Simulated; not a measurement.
**BeHBr (triplet): PBE, BLYP, r2SCAN, B97M-V, PBE0, B3LYP over vertical spin and charge gaps, def2-QZVPP**

How well do these functionals follow the top wave-function level for BeHBr (triplet) over vertical spin and charge gaps?

The runs use an electronic-structure code, Gaussian basis; def2-QZVPP, all electrons in the functionals.

To be run: PBE, BLYP, r2SCAN, B97M-V, PBE0, B3LYP, at charge 0, triplet; charge 0, singlet; charge 0, quintet; charge 1, doublet; charge 1, quartet.

10 further runs of the same task are left out: 10 set aside as unsound or not needed.

### Step 1. What is computed

The geometry is a PBE0/def2-TZVP stationary point (not a proven minimum). No spin-orbit coupling is included. The filled d shell of Br may be among the frozen orbitals whatever the setting's name suggests; the logs give the count.

3 atoms, charge 0, spin multiplicity 3.

Atoms are counted from 1 here; the program's logs count them from 0.

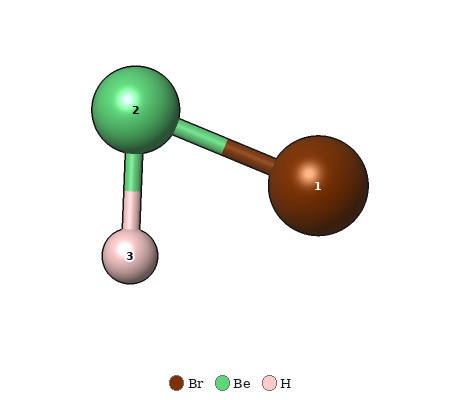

The geometry (bromine brown, beryllium green, hydrogen pink); atoms are numbered from 1 in the order of the file.

No dispersion term is added; B97M-V holds VV10 nonlocal correlation. B3LYP takes the VWN-RPA correlation.

The geometry shown and the zero of energy belong to the point charge 0, triplet. The yardstick, RCCSD(T), and other wave-function levels (R restricted, U unrestricted, valence and pair active spaces) come from earlier runs.

### Step 2. PBE, charge 0, triplet

The input, in.yaml:

```yaml
crystal:
  periodic: [false, false, false]
  atoms:
    - {symbol: Br, position_ang: [0.000000, 0.011131, 0.226374]}
    - {symbol: Be, position_ang: [0.000000, -0.239372, -1.841083]}
    - {symbol: H, position_ang: [0.000000, 1.257889, -1.484206]}
basis:
  gaussian: {orbitals: "def2-QZVPP.json"}
magnetization: {spin_polarized: true, initial_magnetization: 2}
hamiltonian: {xc: {name: PBE}}
output: {orbitals: {seedname: orbitals}}
```

Launch:

```sh
$ dft run in.yaml --threads 1 --pin off --events-out ev --progress --plain --max-ram 2393MiB
```

What it wrote, cut to the lines that bear on the results:

```text
Functional definition: PBE
  name "PBE"
  cite "Perdew, Burke & Ernzerhof, Phys. Rev. Lett. 77, 3865 (1996) doi:10.1103/PhysRevLett.77.3865"
  parent pbe
[...]
703 factors; their error is unknown
[...]
mean field -70451.62918024 eV, -2589.0496185444 hartree, gradient 1.1e-5 eV, S^2 2.002961; 0 other end points of the search recorded, 0 dependent functions left out
reference -70451.62921871 eV, -2589.0496199581 hartree; 21, 19 occupied and 134, 136 virtual orbitals, 703 factors
Total energy: -70451.62921871 eV, -2589.0496199581 hartree
```

Wall time 3.5 s (1 thread of Arm Neoverse V2, shared host).

From the report: ⟨S²⟩ of the determinant 2.003 (pure triplet: 2.00).

### Step 3. PBE, charge 0, singlet

Changes to in.yaml since step 2:

```diff
@@ -8,3 +8,3 @@
   gaussian: {orbitals: "def2-QZVPP.json"}
-magnetization: {spin_polarized: true, initial_magnetization: 2}
+magnetization: {spin_polarized: true, initial_magnetization: 0}
 hamiltonian: {xc: {name: PBE}}
```

Same command.

What it wrote, cut to the lines that bear on the results:

```text
Functional definition: PBE
  name "PBE"
  cite "Perdew, Burke & Ernzerhof, Phys. Rev. Lett. 77, 3865 (1996) doi:10.1103/PhysRevLett.77.3865"
  parent pbe
[...]
703 factors; their error is unknown
[...]
mean field -70452.47348642 eV, -2589.0806462241 hartree, gradient 2.5e-5 eV, S^2 0.191824; 4 other end points of the search recorded, 0 dependent functions left out
reference -70452.47352192 eV, -2589.0806475288 hartree; 20, 20 occupied and 135, 135 virtual orbitals, 703 factors
Total energy: -70452.47352192 eV, -2589.0806475288 hartree
```

Wall time 11 s (1 thread of Arm Neoverse V2, shared host); peak memory 0.25 GiB.

From the report: ⟨S²⟩ of the determinant 0.192 (pure singlet: 0.00).

From charge 0, triplet: -81.5 kJ/mol.

### Step 4. PBE, charge 0, quintet

Changes to in.yaml since step 3:

```diff
@@ -8,3 +8,3 @@
   gaussian: {orbitals: "def2-QZVPP.json"}
-magnetization: {spin_polarized: true, initial_magnetization: 0}
+magnetization: {spin_polarized: true, initial_magnetization: 4}
 hamiltonian: {xc: {name: PBE}}
```

Launched as before.

What it wrote, cut to the lines that bear on the results:

```text
Functional definition: PBE
  name "PBE"
  cite "Perdew, Burke & Ernzerhof, Phys. Rev. Lett. 77, 3865 (1996) doi:10.1103/PhysRevLett.77.3865"
  parent pbe
[...]
703 factors; their error is unknown
[...]
mean field -70445.47146347 eV, -2588.8233266271 hartree, gradient 5.2e-6 eV, S^2 6.003787; 7 other end points of the search recorded, 0 dependent functions left out
reference -70445.47150369 eV, -2588.8233281051 hartree; 22, 18 occupied and 133, 137 virtual orbitals, 703 factors
Total energy: -70445.47150369 eV, -2588.8233281051 hartree
```

Wall time 16 s (1 thread of Arm Neoverse V2, shared host); peak memory 0.28 GiB.

From the report: ⟨S²⟩ of the determinant 6.004 (pure quintet: 6.00).

From charge 0, triplet: +594.1 kJ/mol.

### Step 5. PBE, charge 1, doublet

Changes to in.yaml since step 4:

```diff
@@ -8,3 +8,4 @@
   gaussian: {orbitals: "def2-QZVPP.json"}
-magnetization: {spin_polarized: true, initial_magnetization: 4}
+total_charge: 1
+magnetization: {spin_polarized: true, initial_magnetization: 1}
 hamiltonian: {xc: {name: PBE}}
```

The command is unchanged.

What it wrote, cut to the lines that bear on the results:

```text
Functional definition: PBE
  name "PBE"
  cite "Perdew, Burke & Ernzerhof, Phys. Rev. Lett. 77, 3865 (1996) doi:10.1103/PhysRevLett.77.3865"
  parent pbe
[...]
703 factors; their error is unknown
[...]
mean field -70443.93725526 eV, -2588.7669455152 hartree, gradient 2.6e-5 eV, S^2 0.751963; 0 other end points of the search recorded, 0 dependent functions left out
reference -70443.93729512 eV, -2588.7669469800 hartree; 20, 19 occupied and 135, 136 virtual orbitals, 703 factors
Total energy: -70443.93729512 eV, -2588.7669469800 hartree
```

Run time: 3.9 s. Hardware: 1 thread of Arm Neoverse V2, shared host.

From the report: ⟨S²⟩ of the determinant 0.752 (pure doublet: 0.75).

From charge 0, triplet: +742.2 kJ/mol.

### Step 6. PBE, charge 1, quartet

Changes to in.yaml since step 5:

```diff
@@ -9,3 +9,3 @@
 total_charge: 1
-magnetization: {spin_polarized: true, initial_magnetization: 1}
+magnetization: {spin_polarized: true, initial_magnetization: 3}
 hamiltonian: {xc: {name: PBE}}
```

Same command.

What it wrote, cut to the lines that bear on the results:

```text
Functional definition: PBE
  name "PBE"
  cite "Perdew, Burke & Ernzerhof, Phys. Rev. Lett. 77, 3865 (1996) doi:10.1103/PhysRevLett.77.3865"
  parent pbe
[...]
703 factors; their error is unknown
[...]
mean field -70439.96370590 eV, -2588.6209202695 hartree, gradient 6.1e-6 eV, S^2 3.753739; 4 other end points of the search recorded, 0 dependent functions left out
reference -70439.96375121 eV, -2588.6209219346 hartree; 21, 18 occupied and 134, 137 virtual orbitals, 703 factors
Total energy: -70439.96375121 eV, -2588.6209219346 hartree
```

Wall time 9.5 s (1 thread of Arm Neoverse V2, shared host); peak memory 0.27 GiB.

From the report: ⟨S²⟩ of the determinant 3.754 (pure quartet: 3.75).

From charge 0, triplet: +1125.5 kJ/mol.

### Step 7. BLYP, charge 0, triplet

Changes to in.yaml since step 6:

```diff
@@ -8,5 +8,3 @@
   gaussian: {orbitals: "def2-QZVPP.json"}
-total_charge: 1
-magnetization: {spin_polarized: true, initial_magnetization: 3}
-hamiltonian: {xc: {name: PBE}}
-output: {orbitals: {seedname: orbitals}}
+magnetization: {spin_polarized: true, initial_magnetization: 2}
+hamiltonian: {xc: {name: BLYP}}
```

Launched as before.

What it wrote, cut to the lines that bear on the results:

```text
Functional definition: BLYP
  name "BLYP"
  cite "Becke, Phys. Rev. A 38, 3098 (1988) doi:10.1103/PhysRevA.38.3098"
  cite "Lee, Yang & Parr, Phys. Rev. B 37, 785 (1988) doi:10.1103/PhysRevB.37.785"
[...]
703 factors; their error is unknown
[...]
mean field -70463.56980965 eV, -2589.4884285817 hartree, gradient 8.1e-6 eV, S^2 2.002779; 0 other end points of the search recorded, 0 dependent functions left out
reference -70463.57007266 eV, -2589.4884382472 hartree; 21, 19 occupied and 134, 136 virtual orbitals, 703 factors
Total energy: -70463.57007266 eV, -2589.4884382472 hartree
```

Run time: 3.7 s. Hardware: 1 thread of Arm Neoverse V2, shared host.

From the report: ⟨S²⟩ of the determinant 2.003 (pure triplet: 2.00).

### Step 8. BLYP, charge 0, singlet

Changes to in.yaml since step 7:

```diff
@@ -8,3 +8,3 @@
   gaussian: {orbitals: "def2-QZVPP.json"}
-magnetization: {spin_polarized: true, initial_magnetization: 2}
+magnetization: {spin_polarized: true, initial_magnetization: 0}
 hamiltonian: {xc: {name: BLYP}}
```

Launched as before.

What it wrote, cut to the lines that bear on the results:

```text
Functional definition: BLYP
  name "BLYP"
  cite "Becke, Phys. Rev. A 38, 3098 (1988) doi:10.1103/PhysRevA.38.3098"
  cite "Lee, Yang & Parr, Phys. Rev. B 37, 785 (1988) doi:10.1103/PhysRevB.37.785"
[...]
703 factors; their error is unknown
[...]
mean field -70464.48415495 eV, -2589.5220301517 hartree, gradient 1.1e-5 eV, S^2 0.114617; 4 other end points of the search recorded, 0 dependent functions left out
reference -70464.48441579 eV, -2589.5220397371 hartree; 20, 20 occupied and 135, 135 virtual orbitals, 703 factors
Total energy: -70464.48441579 eV, -2589.5220397371 hartree
```

It took 16 s on 1 thread of Arm Neoverse V2, shared host; peak memory 0.28 GiB.

From the report: ⟨S²⟩ of the determinant 0.115 (pure singlet: 0.00).

From charge 0, triplet: -88.2 kJ/mol.

### Step 9. BLYP, charge 0, quintet

Changes to in.yaml since step 8:

```diff
@@ -8,3 +8,3 @@
   gaussian: {orbitals: "def2-QZVPP.json"}
-magnetization: {spin_polarized: true, initial_magnetization: 0}
+magnetization: {spin_polarized: true, initial_magnetization: 4}
 hamiltonian: {xc: {name: BLYP}}
```

Launched as before.

What it wrote, cut to the lines that bear on the results:

```text
Functional definition: BLYP
  name "BLYP"
  cite "Becke, Phys. Rev. A 38, 3098 (1988) doi:10.1103/PhysRevA.38.3098"
  cite "Lee, Yang & Parr, Phys. Rev. B 37, 785 (1988) doi:10.1103/PhysRevB.37.785"
[...]
703 factors; their error is unknown
[...]
mean field -70457.19383887 eV, -2589.2541159772 hartree, gradient 1.6e-5 eV, S^2 6.003259; 10 other end points of the search recorded, 0 dependent functions left out
reference -70457.19410883 eV, -2589.2541258981 hartree; 22, 18 occupied and 133, 137 virtual orbitals, 703 factors
Total energy: -70457.19410883 eV, -2589.2541258981 hartree
```

Run time: 23 s. Hardware: 1 thread of Arm Neoverse V2, shared host; peak memory 0.3 GiB.

From the report: ⟨S²⟩ of the determinant 6.003 (pure quintet: 6.00).

From charge 0, triplet: +615.2 kJ/mol.

### Step 10. BLYP, charge 1, doublet

Changes to in.yaml since step 9:

```diff
@@ -8,3 +8,4 @@
   gaussian: {orbitals: "def2-QZVPP.json"}
-magnetization: {spin_polarized: true, initial_magnetization: 4}
+total_charge: 1
+magnetization: {spin_polarized: true, initial_magnetization: 1}
 hamiltonian: {xc: {name: BLYP}}
```

The command is unchanged.

What it wrote, cut to the lines that bear on the results:

```text
Functional definition: BLYP
  name "BLYP"
  cite "Becke, Phys. Rev. A 38, 3098 (1988) doi:10.1103/PhysRevA.38.3098"
  cite "Lee, Yang & Parr, Phys. Rev. B 37, 785 (1988) doi:10.1103/PhysRevB.37.785"
[...]
703 factors; their error is unknown
[...]
mean field -70456.02049285 eV, -2589.2109963065 hartree, gradient 2.2e-5 eV, S^2 0.751817; 0 other end points of the search recorded, 0 dependent functions left out
reference -70456.02076829 eV, -2589.2110064287 hartree; 20, 19 occupied and 135, 136 virtual orbitals, 703 factors
Total energy: -70456.02076829 eV, -2589.2110064287 hartree
```

It took 4.5 s on 1 thread of Arm Neoverse V2, shared host.

From the report: ⟨S²⟩ of the determinant 0.752 (pure doublet: 0.75).

From charge 0, triplet: +728.4 kJ/mol.

### Step 11. BLYP, charge 1, quartet

Changes to in.yaml since step 10:

```diff
@@ -9,3 +9,3 @@
 total_charge: 1
-magnetization: {spin_polarized: true, initial_magnetization: 1}
+magnetization: {spin_polarized: true, initial_magnetization: 3}
 hamiltonian: {xc: {name: BLYP}}
```

Same command.

What it wrote, cut to the lines that bear on the results:

```text
Functional definition: BLYP
  name "BLYP"
  cite "Becke, Phys. Rev. A 38, 3098 (1988) doi:10.1103/PhysRevA.38.3098"
  cite "Lee, Yang & Parr, Phys. Rev. B 37, 785 (1988) doi:10.1103/PhysRevB.37.785"
[...]
703 factors; their error is unknown
[...]
mean field -70452.00864039 eV, -2589.0635634477 hartree, gradient 4.7e-6 eV, S^2 3.753394; 4 other end points of the search recorded, 0 dependent functions left out
reference -70452.00892049 eV, -2589.0635737412 hartree; 21, 18 occupied and 134, 137 virtual orbitals, 703 factors
Total energy: -70452.00892049 eV, -2589.0635737412 hartree
```

It took 11 s on 1 thread of Arm Neoverse V2, shared host; peak memory 0.26 GiB.

From the report: ⟨S²⟩ of the determinant 3.753 (pure quartet: 3.75).

From charge 0, triplet: +1115.5 kJ/mol.

### Step 12. r2SCAN, charge 0, triplet

Changes to in.yaml since step 11:

```diff
@@ -8,4 +8,3 @@
   gaussian: {orbitals: "def2-QZVPP.json"}
-total_charge: 1
-magnetization: {spin_polarized: true, initial_magnetization: 3}
-hamiltonian: {xc: {name: BLYP}}
+magnetization: {spin_polarized: true, initial_magnetization: 2}
+hamiltonian: {xc: {name: r2SCAN}}
```

The command is unchanged.

What it wrote, cut to the lines that bear on the results:

```text
Functional definition: r2SCAN
  name "r2SCAN"
  cite "Furness, Kaplan, Ning, Perdew & Sun, J. Phys. Chem. Lett. 11, 8208 (2020) doi:10.1021/acs.jpclett.0c02405"
  cite "Furness, Kaplan, Ning, Perdew & Sun, J. Phys. Chem. Lett. 11, 9248 (2020) doi:10.1021/acs.jpclett.0c03077"
  parent r2scan
[...]
703 factors; their error is unknown
[...]
mean field -70462.40056583 eV, -2589.4454596636 hartree, gradient 1.9e-5 eV, S^2 2.006574; 0 other end points of the search recorded, 0 dependent functions left out
reference -70462.40058270 eV, -2589.4454602838 hartree; 21, 19 occupied and 134, 136 virtual orbitals, 703 factors
Total energy: -70462.40058270 eV, -2589.4454602838 hartree
```

It took 9 s on 1 thread of Arm Neoverse V2, shared host.

From the report: ⟨S²⟩ of the determinant 2.007 (pure triplet: 2.00).

### Step 13. r2SCAN, charge 0, singlet

Changes to in.yaml since step 12:

```diff
@@ -8,3 +8,3 @@
   gaussian: {orbitals: "def2-QZVPP.json"}
-magnetization: {spin_polarized: true, initial_magnetization: 2}
+magnetization: {spin_polarized: true, initial_magnetization: 0}
 hamiltonian: {xc: {name: r2SCAN}}
```

The command is unchanged.

What it wrote, cut to the lines that bear on the results:

```text
Functional definition: r2SCAN
  name "r2SCAN"
  cite "Furness, Kaplan, Ning, Perdew & Sun, J. Phys. Chem. Lett. 11, 8208 (2020) doi:10.1021/acs.jpclett.0c02405"
  cite "Furness, Kaplan, Ning, Perdew & Sun, J. Phys. Chem. Lett. 11, 9248 (2020) doi:10.1021/acs.jpclett.0c03077"
  parent r2scan
[...]
703 factors; their error is unknown
[...]
mean field -70463.09791892 eV, -2589.4710869170 hartree, gradient 2.4e-5 eV, S^2 0.403143; 2 other end points of the search recorded, 0 dependent functions left out
reference -70463.09793564 eV, -2589.4710875317 hartree; 20, 20 occupied and 135, 135 virtual orbitals, 703 factors
Total energy: -70463.09793564 eV, -2589.4710875317 hartree
```

It took 26 s on 1 thread of Arm Neoverse V2, shared host; peak memory 0.28 GiB.

From the report: ⟨S²⟩ of the determinant 0.403 (pure singlet: 0.00).

From charge 0, triplet: -67.3 kJ/mol.

### Step 14. r2SCAN, charge 0, quintet

Changes to in.yaml since step 13:

```diff
@@ -8,3 +8,3 @@
   gaussian: {orbitals: "def2-QZVPP.json"}
-magnetization: {spin_polarized: true, initial_magnetization: 0}
+magnetization: {spin_polarized: true, initial_magnetization: 4}
 hamiltonian: {xc: {name: r2SCAN}}
```

Launched as before.

What it wrote, cut to the lines that bear on the results:

```text
Functional definition: r2SCAN
  name "r2SCAN"
  cite "Furness, Kaplan, Ning, Perdew & Sun, J. Phys. Chem. Lett. 11, 8208 (2020) doi:10.1021/acs.jpclett.0c02405"
  cite "Furness, Kaplan, Ning, Perdew & Sun, J. Phys. Chem. Lett. 11, 9248 (2020) doi:10.1021/acs.jpclett.0c03077"
  parent r2scan
[...]
703 factors; their error is unknown
[...]
mean field -70456.27366197 eV, -2589.2203000997 hartree, gradient 5.8e-6 eV, S^2 6.007772; 4 other end points of the search recorded, 0 dependent functions left out
reference -70456.27367963 eV, -2589.2203007489 hartree; 22, 18 occupied and 133, 137 virtual orbitals, 703 factors
Total energy: -70456.27367963 eV, -2589.2203007489 hartree
```

It took 21 s on 1 thread of Arm Neoverse V2, shared host; peak memory 0.29 GiB.

From the report: ⟨S²⟩ of the determinant 6.008 (pure quintet: 6.00).

From charge 0, triplet: +591.2 kJ/mol.

### Step 15. r2SCAN, charge 1, doublet

Changes to in.yaml since step 14:

```diff
@@ -8,3 +8,4 @@
   gaussian: {orbitals: "def2-QZVPP.json"}
-magnetization: {spin_polarized: true, initial_magnetization: 4}
+total_charge: 1
+magnetization: {spin_polarized: true, initial_magnetization: 1}
 hamiltonian: {xc: {name: r2SCAN}}
```

The command is unchanged.

What it wrote, cut to the lines that bear on the results:

```text
Functional definition: r2SCAN
  name "r2SCAN"
  cite "Furness, Kaplan, Ning, Perdew & Sun, J. Phys. Chem. Lett. 11, 8208 (2020) doi:10.1021/acs.jpclett.0c02405"
  cite "Furness, Kaplan, Ning, Perdew & Sun, J. Phys. Chem. Lett. 11, 9248 (2020) doi:10.1021/acs.jpclett.0c03077"
  parent r2scan
[...]
703 factors; their error is unknown
[...]
mean field -70454.57297177 eV, -2589.1578008877 hartree, gradient 5.2e-5 eV, S^2 0.755005; 0 other end points of the search recorded, 0 dependent functions left out
reference -70454.57298539 eV, -2589.1578013883 hartree; 20, 19 occupied and 135, 136 virtual orbitals, 703 factors
Total energy: -70454.57298539 eV, -2589.1578013883 hartree
```

It took 9.5 s on 1 thread of Arm Neoverse V2, shared host.

From the report: ⟨S²⟩ of the determinant 0.755 (pure doublet: 0.75).

From charge 0, triplet: +755.2 kJ/mol.

### Step 16. r2SCAN, charge 1, quartet

Changes to in.yaml since step 15:

```diff
@@ -9,3 +9,3 @@
 total_charge: 1
-magnetization: {spin_polarized: true, initial_magnetization: 1}
+magnetization: {spin_polarized: true, initial_magnetization: 3}
 hamiltonian: {xc: {name: r2SCAN}}
```

The command is unchanged.

What it wrote, cut to the lines that bear on the results:

```text
Functional definition: r2SCAN
  name "r2SCAN"
  cite "Furness, Kaplan, Ning, Perdew & Sun, J. Phys. Chem. Lett. 11, 8208 (2020) doi:10.1021/acs.jpclett.0c02405"
  cite "Furness, Kaplan, Ning, Perdew & Sun, J. Phys. Chem. Lett. 11, 9248 (2020) doi:10.1021/acs.jpclett.0c03077"
  parent r2scan
[...]
703 factors; their error is unknown
[...]
mean field -70450.73563915 eV, -2589.0167815149 hartree, gradient 7.4e-6 eV, S^2 3.758006; 4 other end points of the search recorded, 0 dependent functions left out
reference -70450.73565667 eV, -2589.0167821589 hartree; 21, 18 occupied and 134, 137 virtual orbitals, 703 factors
Total energy: -70450.73565667 eV, -2589.0167821589 hartree
```

Run time: 36 s. Hardware: 1 thread of Arm Neoverse V2, shared host; peak memory 0.31 GiB.

From the report: ⟨S²⟩ of the determinant 3.758 (pure quartet: 3.75).

From charge 0, triplet: +1125.5 kJ/mol.

### Step 17. B97M-V, charge 0, triplet

Changes to in.yaml since step 16:

```diff
@@ -8,4 +8,3 @@
   gaussian: {orbitals: "def2-QZVPP.json"}
-total_charge: 1
-magnetization: {spin_polarized: true, initial_magnetization: 3}
-hamiltonian: {xc: {name: r2SCAN}}
+magnetization: {spin_polarized: true, initial_magnetization: 2}
+hamiltonian: {xc: {name: B97M-V}}
```

Same command.

What it wrote, cut to the lines that bear on the results:

```text
Functional definition: B97M-V
  name "B97M-V"
  cite "Mardirossian & Head-Gordon, J. Chem. Phys. 142, 074111 (2015) doi:10.1063/1.4907719"
  cite "Becke, J. Chem. Phys. 107, 8554 (1997) doi:10.1063/1.475007"
  cite "Vydrov & Van Voorhis, J. Chem. Phys. 133, 244103 (2010) doi:10.1063/1.3521275"
  # Of w^i u^j: cxij and so on, Table III.
[...]
  gx(w, u) = cx00 + cx01*u + cx02*u^2 + (cx10 + cx11*u)*w
[...]
  gos(w, u) = cos00 + cos01*u + cos03*u^3 + cos10*w + cos32*w^3*u^2
[...]
      + integral(e_c_pw_mod_opposite_spin*gos(b97_w_opposite, b97_u_opposite)) + vv10(b, c)
703 factors; their error is unknown
[...]
mean field -70450.74725676 eV, -2589.0172084543 hartree, gradient 8.6e-5 eV, S^2 2.005254; 0 other end points of the search recorded, 0 dependent functions left out
reference -70450.74731165 eV, -2589.0172104715 hartree; 21, 19 occupied and 134, 136 virtual orbitals, 703 factors
Total energy: -70450.74731165 eV, -2589.0172104715 hartree
```

It took 18 s on 1 thread of Arm Neoverse V2, shared host; peak memory 0.25 GiB.

From the report: ⟨S²⟩ of the determinant 2.005 (pure triplet: 2.00).

### Step 18. B97M-V, charge 0, singlet

Changes to in.yaml since step 17:

```diff
@@ -8,3 +8,3 @@
   gaussian: {orbitals: "def2-QZVPP.json"}
-magnetization: {spin_polarized: true, initial_magnetization: 2}
+magnetization: {spin_polarized: true, initial_magnetization: 0}
 hamiltonian: {xc: {name: B97M-V}}
```

The command is unchanged.

What it wrote, cut to the lines that bear on the results:

```text
Functional definition: B97M-V
  name "B97M-V"
  cite "Mardirossian & Head-Gordon, J. Chem. Phys. 142, 074111 (2015) doi:10.1063/1.4907719"
  cite "Becke, J. Chem. Phys. 107, 8554 (1997) doi:10.1063/1.475007"
  cite "Vydrov & Van Voorhis, J. Chem. Phys. 133, 244103 (2010) doi:10.1063/1.3521275"
  # Of w^i u^j: cxij and so on, Table III.
[...]
  gx(w, u) = cx00 + cx01*u + cx02*u^2 + (cx10 + cx11*u)*w
[...]
  gos(w, u) = cos00 + cos01*u + cos03*u^3 + cos10*w + cos32*w^3*u^2
[...]
      + integral(e_c_pw_mod_opposite_spin*gos(b97_w_opposite, b97_u_opposite)) + vv10(b, c)
703 factors; their error is unknown
[...]
mean field -70451.73880375 eV, -2589.0536471343 hartree, gradient 3.8e-5 eV, S^2 0.143262; 3 other end points of the search recorded, 0 dependent functions left out
reference -70451.73885541 eV, -2589.0536490325 hartree; 20, 20 occupied and 135, 135 virtual orbitals, 703 factors
Total energy: -70451.73885541 eV, -2589.0536490325 hartree
```

It took 37 s on 1 thread of Arm Neoverse V2, shared host; peak memory 0.34 GiB.

From the report: ⟨S²⟩ of the determinant 0.143 (pure singlet: 0.00).

From charge 0, triplet: -95.7 kJ/mol.

(Continued in part 2 of 2.)
